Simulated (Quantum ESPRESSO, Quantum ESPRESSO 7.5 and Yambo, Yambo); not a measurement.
## Quasiparticle gap of BeTe (F-43m) in Yambo

Wanted: ground state, empty states, screening and self-energy for BeTe (F-43m).

Program: Quantum ESPRESSO 7.5 and Yambo 5.3.0. Level of theory: PBE and many-body steps on it, plane waves. Results are calculated unless marked as measured.

The database entry behind the starting cell differs from later determinations by our own check (an axis about 1.5 % short against later determinations), so it need not match the best structure at ambient conditions.

**1. Set-up**

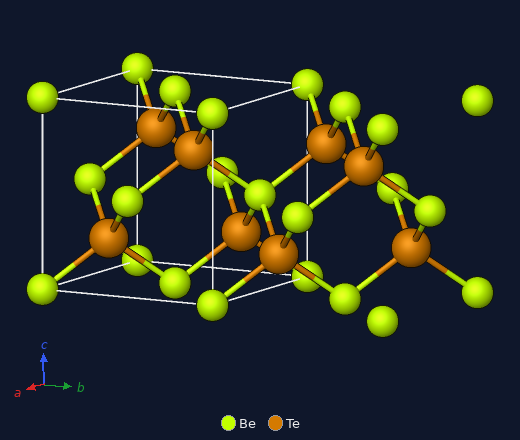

The cell as given, from a free direction (beryllium green, tellurium orange). 1×2×1 cells are drawn. This picture shows the conventional cell, with its axes. Bonds to atoms that aren't drawn are left out. Some periodic images of atoms are drawn too.

The cell and positions come from the Crystallography Open Database and are kept as given unless a step says otherwise. Spin-orbit coupling is left out unless a step names it.

**2. Ground state**

This step: Quantum ESPRESSO 7.5; DFT, PBE, plane waves, norm-conserving pseudopotentials.

The ground-state density comes first.

pw.in reads:

```
&control
  calculation = 'scf'
  prefix = 'x'
  outdir = 'o'
  pseudo_dir = 'pseudo'
/
&system
  ibrav = 0
  nat = 2
  ntyp = 2
  ecutwfc = 76.0
  nbnd = 15
  force_symmorphic = .true.
/
&electrons
  conv_thr = 1e-10
  electron_maxstep = 80
  mixing_beta = 0.5
/
ATOMIC_SPECIES
  Be 9.012 Be.upf
  Te 127.6 Te.upf
CELL_PARAMETERS angstrom
  0.0000000000 2.7700000000 2.7700000000
  2.7700000000 0.0000000000 2.7700000000
  2.7700000000 2.7700000000 -0.0000000000
ATOMIC_POSITIONS crystal
  Be 0.0000000000 0.0000000000 0.0000000000
  Te 0.2500000000 0.2500000000 0.2500000000
K_POINTS automatic
  6 6 6 0 0 0
```

Run with:

```sh
> OMP_NUM_THREADS=1 mpirun -n 4 pw.x -nk 4 -in pw.in > pw.out
```

Output:

```text
Program PWSCF v.7.5 starts

     This program is part of the open-source Quantum ESPRESSO suite
     for quantum simulation of materials; please cite
         "P. Giannozzi et al., J. Phys.:Condens. Matter 21 395502 (2009);
         "P. Giannozzi et al., J. Phys.:Condens. Matter 29 465901 (2017);
         "P. Giannozzi et al., J. Chem. Phys. 152 154105 (2020);
     in publications or presentations arising from this work. More details at
     Message from routine setup:
     using ibrav=0 with symmetry is DISCOURAGED, use correct ibrav instead

     G-vector sticks info

     bravais-lattice index     =            0
     lattice parameter (alat)  =       7.4028  a.u.
     unit-cell volume          =     286.8573 (a.u.)^3
     number of atoms/cell      =            2
     number of atomic types    =            2
     number of electrons       =        20.00
     number of Kohn-Sham states=           15
     kinetic-energy cutoff     =      76.0000  Ry
     charge density cutoff     =     304.0000  Ry
     scf convergence threshold =      1.0E-10
     mixing beta               =       0.5000
     number of iterations used =            8  plain     mixing
     Exchange-correlation= PBE
                           (   1   4   3   4   0   0   0)

     celldm(1)=   7.402759  celldm(2)=   0.000000  celldm(3)=   0.000000
     celldm(4)=   0.000000  celldm(5)=   0.000000  celldm(6)=   0.000000

     crystal axes: (cart. coord. in units of alat)
               a(1) = (   0.000000   0.707107   0.707107 )
               a(2) = (   0.707107   0.000000   0.707107 )
               a(3) = (   0.707107   0.707107  -0.000000 )

     reciprocal axes: (cart. coord. in units 2 pi/alat)
               b(1) = ( -0.707107  0.707107  0.707107 )
               b(2) = (  0.707107 -0.707107  0.707107 )
               b(3) = (  0.707107  0.707107 -0.707107 )
     Pseudo is Norm-conserving, Zval =  4.0
     Generated using ONCVPSP code by D. R. Hamann
     Using radial grid of 1358 points,  4 beta functions with:
     Pseudo is Norm-conserving + core correction, Zval = 16.0
     Generated using ONCVPSP code by D. R. Hamann
     Using radial grid of 1294 points,  6 beta functions with:
     Be                4.00     9.01200     Be( 1.00)
     Te               16.00   127.60000     Te( 1.00)

     24 Sym. Ops. (no inversion) found

   Cartesian axes

     site n.     atom                  positions (alat units)
         1        Be     tau(   1) = (   0.0000000   0.0000000   0.0000000  )
         2        Te     tau(   2) = (   0.3535534   0.3535534   0.3535534  )

     number of k points=    16
                       cart. coord. in units 2pi/alat
        k(    1) = (   0.0000000   0.0000000   0.0000000), wk =   0.0092593
        k(    2) = (   0.1178511   0.1178511  -0.1178511), wk =   0.0740741
        k(    3) = (   0.2357023   0.2357023  -0.2357023), wk =   0.0740741
        k(    4) = (  -0.3535534  -0.3535534   0.3535534), wk =   0.0370370
        k(    5) = (   0.2357023   0.0000000  -0.0000000), wk =   0.0555556
        k(    6) = (   0.3535534   0.1178511  -0.1178511), wk =   0.2222222
        k(    7) = (  -0.2357023  -0.4714045   0.4714045), wk =   0.2222222
        k(    8) = (  -0.1178511  -0.3535534   0.3535534), wk =   0.2222222
        k(    9) = (   0.0000000  -0.2357023   0.2357023), wk =   0.1111111
        k(   10) = (   0.4714045   0.0000000  -0.0000000), wk =   0.0555556
     [... 4 further rows ...]
        k(   15) = (  -0.1178511  -0.3535534   0.5892557), wk =   0.2222222
        k(   16) = (  -0.7071068   0.2357023   0.0000000), wk =   0.1111111

     Dense  grid:    25749 G-vectors     FFT dimensions: (  45,  45,  45)

     Initial potential from superposition of free atoms

     starting charge      19.9996, renormalised to      20.0000
     Starting wfcs are   11 randomized atomic wfcs +    4 random wfcs

     per-process dynamical memory:    23.8 Mb

     Self-consistent Calculation

     iteration #  1     ecut=    76.00 Ry     beta= 0.50

     Threshold (ethr) on eigenvalues was too large:
     Diagonalizing with lowered threshold

     total energy              =    -237.67425218 Ry
     estimated scf accuracy    <       0.04024799 Ry

     iteration #  2     ecut=    76.00 Ry     beta= 0.50

     total energy              =    -237.67660981 Ry
     estimated scf accuracy    <       0.00447788 Ry

     iteration #  3     ecut=    76.00 Ry     beta= 0.50

     total energy              =    -237.67684614 Ry
     estimated scf accuracy    <       0.00033295 Ry

     iteration #  4     ecut=    76.00 Ry     beta= 0.50

     total energy              =    -237.67687294 Ry
     estimated scf accuracy    <       0.00001246 Ry

     iteration #  5     ecut=    76.00 Ry     beta= 0.50

     total energy              =    -237.67687427 Ry
     estimated scf accuracy    <       0.00000039 Ry

     iteration #  6     ecut=    76.00 Ry     beta= 0.50

     total energy              =    -237.67687433 Ry
     estimated scf accuracy    <       0.00000002 Ry

     iteration #  7     ecut=    76.00 Ry     beta= 0.50

     total energy              =    -237.67687433 Ry
     estimated scf accuracy    <          9.7E-10 Ry

     iteration #  8     ecut=    76.00 Ry     beta= 0.50

     total energy              =    -237.67687433 Ry
     estimated scf accuracy    <          3.1E-10 Ry

     iteration #  9     ecut=    76.00 Ry     beta= 0.50

     End of self-consistent calculation

          k = 0.0000 0.0000 0.0000 (  3143 PWs)   bands (ev):

   -91.8186 -27.9676 -27.9676 -27.9676 -27.9532 -27.9532  -4.1965   8.4374
     8.4374   8.4374  12.0433  12.0433  12.0433  12.6444  17.0120

          k = 0.1179 0.1179-0.1179 (  3224 PWs)   bands (ev):

   -91.8193 -27.9670 -27.9667 -27.9667 -27.9530 -27.9530  -3.9193   6.3498
     8.0267   8.0267  12.0304  12.6267  12.6267  14.5635  17.6041

          k = 0.2357 0.2357-0.2357 (  3203 PWs)   bands (ev):

   -91.8191 -27.9658 -27.9650 -27.9650 -27.9524 -27.9524  -3.2174   3.7506
     7.4512   7.4512  11.7793  13.0874  13.0874  16.3978  18.1405

          k =-0.3536-0.3536 0.3536 (  3214 PWs)   bands (ev):

     [... further k-points ...]

     highest occupied, lowest unoccupied level (ev):     8.4374   10.3016

!    total energy              =    -237.67687434 Ry
     estimated scf accuracy    <          2.4E-12 Ry

     The total energy is the sum of the following terms:
     one-electron contribution =    -113.53879803 Ry
     hartree contribution      =      58.96166217 Ry
     xc contribution           =     -54.17437576 Ry
     ewald contribution        =    -128.92536272 Ry

     convergence has been achieved in   9 iterations

     XML data file, charge density, pseudopotentials, collected wavefunctions

=------------------------------------------------------------------------------=
   JOB DONE.
=------------------------------------------------------------------------------=
```

Elapsed: 4 s, on 4 MPI ranks of Arm Neoverse V2, shared host; peak memory 0.22 GiB; 16 s of CPU time.

Numbers from this step:

| Item | Value |
| --- | --- |
| total energy | -3233.7586 eV |
| gap | 1.864 eV |
| k of the valence top | 0, 0, 0 |
| k of the conduction bottom | 0, -0.5, -0.5 |
| least direct gap | 3.606 eV |

The gap is indirect, with the least direct gap 1.74 eV higher.

**3. Bands along the symmetry lines**

Levels along a band path, at the cheap level, show where the edges lie and whether the meshes to come will hold them.

pw.in reads:

```
&control
  calculation = 'bands'
  prefix = 'x'
  outdir = 'o'
  pseudo_dir = 'pseudo'
/
&system
  ibrav = 0
  nat = 2
  ntyp = 2
  ecutwfc = 76.0
  nbnd = 16
  force_symmorphic = .true.
/
&electrons
  conv_thr = 1e-9
  electron_maxstep = 80
  diago_full_acc = .true.
  diago_thr_init = 5e-6
/
ATOMIC_SPECIES
  Be 9.012 Be.upf
  Te 127.6 Te.upf
CELL_PARAMETERS angstrom
  0.0000000000 2.7700000000 2.7700000000
  2.7700000000 0.0000000000 2.7700000000
  2.7700000000 2.7700000000 -0.0000000000
ATOMIC_POSITIONS crystal
  Be 0.0000000000 0.0000000000 0.0000000000
  Te 0.2500000000 0.2500000000 0.2500000000
K_POINTS crystal
  50
  0.00000000 0.00000000 0.00000000 1
  -0.06250000 -0.06250000 0.00000000 1
  -0.12500000 -0.12500000 0.00000000 1
  -0.18750000 -0.18750000 0.00000000 1
  -0.25000000 -0.25000000 0.00000000 1
  -0.31250000 -0.31250000 0.00000000 1
  -0.37500000 -0.37500000 0.00000000 1
  -0.43750000 -0.43750000 0.00000000 1
  -0.50000000 -0.50000000 0.00000000 1
  -0.48437500 -0.48437500 0.03125000 1
  -0.46875000 -0.46875000 0.06250000 1
  -0.45312500 -0.45312500 0.09375000 1
  -0.43750000 -0.43750000 0.12500000 1
  -0.42187500 -0.42187500 0.15625000 1
  -0.40625000 -0.40625000 0.18750000 1
  -0.39062500 -0.39062500 0.21875000 1
  -0.37500000 -0.37500000 0.25000000 1
  -0.37500000 0.00000000 0.37500000 1
  -0.32812500 0.00000000 0.32812500 1
  -0.28125000 0.00000000 0.28125000 1
  -0.23437500 0.00000000 0.23437500 1
  -0.18750000 0.00000000 0.18750000 1
  -0.14062500 0.00000000 0.14062500 1
  -0.09375000 0.00000000 0.09375000 1
  -0.04687500 0.00000000 0.04687500 1
  0.00000000 0.00000000 0.00000000 1
  0.00000000 0.00000000 0.06250000 1
  0.00000000 0.00000000 0.12500000 1
  0.00000000 0.00000000 0.18750000 1
  0.00000000 0.00000000 0.25000000 1
  0.00000000 0.00000000 0.31250000 1
  0.00000000 0.00000000 0.37500000 1
  0.00000000 0.00000000 0.43750000 1
  -0.00000000 -0.00000000 0.50000000 1
  -0.06250000 -0.03125000 0.46875000 1
  -0.12500000 -0.06250000 0.43750000 1
  -0.18750000 -0.09375000 0.40625000 1
  -0.25000000 -0.12500000 0.37500000 1
  -0.31250000 -0.15625000 0.34375000 1
  -0.37500000 -0.18750000 0.31250000 1
  -0.43750000 -0.21875000 0.28125000 1
  -0.50000000 -0.25000000 0.25000000 1
  -0.50000000 -0.28125000 0.21875000 1
  -0.50000000 -0.31250000 0.18750000 1
  -0.50000000 -0.34375000 0.15625000 1
  -0.50000000 -0.37500000 0.12500000 1
  -0.50000000 -0.40625000 0.09375000 1
  -0.50000000 -0.43750000 0.06250000 1
  -0.50000000 -0.46875000 0.03125000 1
  -0.50000000 -0.50000000 0.00000000 1
```

Output:

```text
[banner, memory and clock lines left out]
Program PWSCF v.7.5 starts

     Atomic positions and unit cell read from directory:
     o/x.save/

     Message from routine setup:
     using ibrav=0 with symmetry is DISCOURAGED, use correct ibrav instead

     G-vector sticks info

     bravais-lattice index     =            0
     lattice parameter (alat)  =       7.4028  a.u.
     unit-cell volume          =     286.8573 (a.u.)^3
     number of atoms/cell      =            2
     number of atomic types    =            2
     number of electrons       =        20.00
     number of Kohn-Sham states=           16
     kinetic-energy cutoff     =      76.0000  Ry
     charge density cutoff     =     304.0000  Ry
     Exchange-correlation= PBE
                           (   1   4   3   4   0   0   0)

     celldm(1)=   7.402759  celldm(2)=   0.000000  celldm(3)=   0.000000
     celldm(4)=   0.000000  celldm(5)=   0.000000  celldm(6)=   0.000000

     crystal axes: (cart. coord. in units of alat)
               a(1) = (   0.000000   0.707107   0.707107 )
               a(2) = (   0.707107   0.000000   0.707107 )
               a(3) = (   0.707107   0.707107  -0.000000 )

     reciprocal axes: (cart. coord. in units 2 pi/alat)
               b(1) = ( -0.707107  0.707107  0.707107 )
               b(2) = (  0.707107 -0.707107  0.707107 )
               b(3) = (  0.707107  0.707107 -0.707107 )
     Pseudo is Norm-conserving, Zval =  4.0
     Generated using ONCVPSP code by D. R. Hamann
     Using radial grid of 1358 points,  4 beta functions with:
     Pseudo is Norm-conserving + core correction, Zval = 16.0
     Generated using ONCVPSP code by D. R. Hamann
     Using radial grid of 1294 points,  6 beta functions with:
     Be                4.00     9.01200     Be( 1.00)
     Te               16.00   127.60000     Te( 1.00)

     24 Sym. Ops. (no inversion) found

   Cartesian axes

     site n.     atom                  positions (alat units)
         1        Be     tau(   1) = (   0.0000000   0.0000000   0.0000000  )
         2        Te     tau(   2) = (   0.3535534   0.3535534   0.3535534  )

     number of k points=    50
                       cart. coord. in units 2pi/alat
        k(    1) = (   0.0000000   0.0000000   0.0000000), wk =   0.0400000
        k(    2) = (   0.0000000   0.0000000  -0.0883883), wk =   0.0400000
        k(    3) = (   0.0000000   0.0000000  -0.1767767), wk =   0.0400000
[...]
[... 38 further rows ...]
        k(   49) = (   0.0441942  -0.0000000  -0.7071068), wk =   0.0400000
        k(   50) = (   0.0000000   0.0000000  -0.7071068), wk =   0.0400000

     Dense  grid:    25749 G-vectors     FFT dimensions: (  45,  45,  45)

     The potential is recalculated from file :
     o/x.save/charge-density

     Starting wfcs are   11 randomized atomic wfcs +    5 random wfcs

     Band Structure Calculation

     End of band structure calculation

          k = 0.0000 0.0000 0.0000 (  3143 PWs)   bands (ev):

   -91.8186 -27.9676 -27.9676 -27.9676 -27.9532 -27.9532  -4.1965   8.4374
     8.4374   8.4374  12.0433  12.0433  12.0433  12.6444  17.0120  19.0089

          k = 0.0000 0.0000-0.0884 (  3195 PWs)   bands (ev):

   -91.8190 -27.9677 -27.9673 -27.9673 -27.9533 -27.9530  -4.1432   8.1004
[...]
k = 0.0000 0.0000-0.1768 (  3203 PWs)   bands (ev):

[...]
k =-0.0000 0.0000-0.2652 (  3211 PWs)   bands (ev):

[...]
k = 0.0000 0.0000-0.3536 (  3207 PWs)   bands (ev):

[...]
k = 0.0000-0.0000-0.4419 (  3210 PWs)   bands (ev):

[...]
k =-0.0000 0.0000-0.5303 (  3206 PWs)   bands (ev):

[...]
k = 0.0000-0.0000-0.6187 (  3226 PWs)   bands (ev):

[...]
k = 0.5303-0.0000-0.5303 (  3200 PWs)   bands (ev):

[...]
k = 0.0000 0.0000 0.0000 (  3143 PWs)   bands (ev):

[...]
k = 0.1326 0.0000-0.7071 (  3222 PWs)   bands (ev):

[...]
k = 0.0884-0.0000-0.7071 (  3222 PWs)   bands (ev):

[...]
k = 0.0442-0.0000-0.7071 (  3242 PWs)   bands (ev):

[...]
k = 0.0000 0.0000-0.7071 (  3250 PWs)   bands (ev):

   -91.8196 -27.9694 -27.9596 -27.9596 -27.9556 -27.9499  -2.1909   3.0670
     5.6143   5.6143  10.3016  11.0598  18.5571  18.5572  20.4317  22.0566

     XML data file, pseudopotentials, collected wavefunctions
```

Wall time 3.8 s (4 MPI ranks); peak memory 0.21 GiB.

Numbers from this step:

```yaml
gap: 1.864 eV
k_of_the_valence_top: 0, 0, 0
k_of_the_conduction_bottom: -0.5, -0.5, 0
least_direct_gap: 3.606 eV
```

The gap is 1.864 eV, as in the run before at this level.

The electronic bands at the labelled points (eV, zero at the top of the highest filled band):

| point | band 7 | band 8 | band 9 | band 10 | band 11 | band 12 | band 13 | band 14 |
| --- | --- | --- | --- | --- | --- | --- | --- | --- |
| Γ | -12.63 | 0.00 | 0.00 | 0.00 | 3.61 | 3.61 | 3.61 | 4.21 |
| X | -10.63 | -5.37 | -2.82 | -2.82 | 1.86 | 2.62 | 10.12 | 10.12 |
| U | -10.65 | -4.99 | -4.15 | -2.39 | 2.65 | 5.35 | 8.15 | 8.54 |
| jump to K | -10.65 | -4.99 | -4.15 | -2.39 | 2.65 | 5.35 | 8.15 | 8.54 |
| Γ | -12.63 | 0.00 | 0.00 | 0.00 | 3.61 | 3.61 | 3.61 | 4.21 |
| L | -11.17 | -5.85 | -1.21 | -1.21 | 3.24 | 4.60 | 4.60 | 7.93 |
| W | -10.59 | -4.79 | -3.95 | -3.44 | 5.33 | 5.57 | 5.73 | 6.44 |
| X | -10.63 | -5.37 | -2.82 | -2.82 | 1.86 | 2.62 | 10.12 | 10.12 |

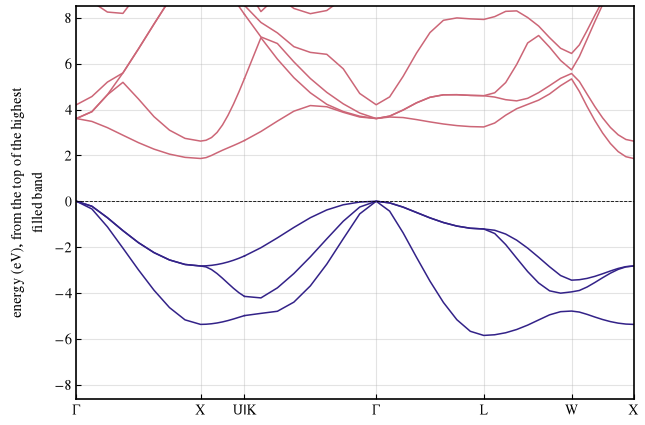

Electronic bands along the path; lines of filled and empty bands in two colours.

(Part 1 of 3 ends here.)

[Paths, hosts, dates, memory and timing lines, banners, echoed tables and standing remarks are left out of the program output.]

[Logs are printed without paths, hosts, clocks, repeated set-up lines and the standing remarks that a program may print on its own settings, such as how far it seeks lower states.]

[Runs of the session that timed out or met a known fault of the program may be left out.]

[Hosts, paths, dates, database ids (printed as entryN), source tags and the programs' standing remarks are cut or masked in the printed files.]
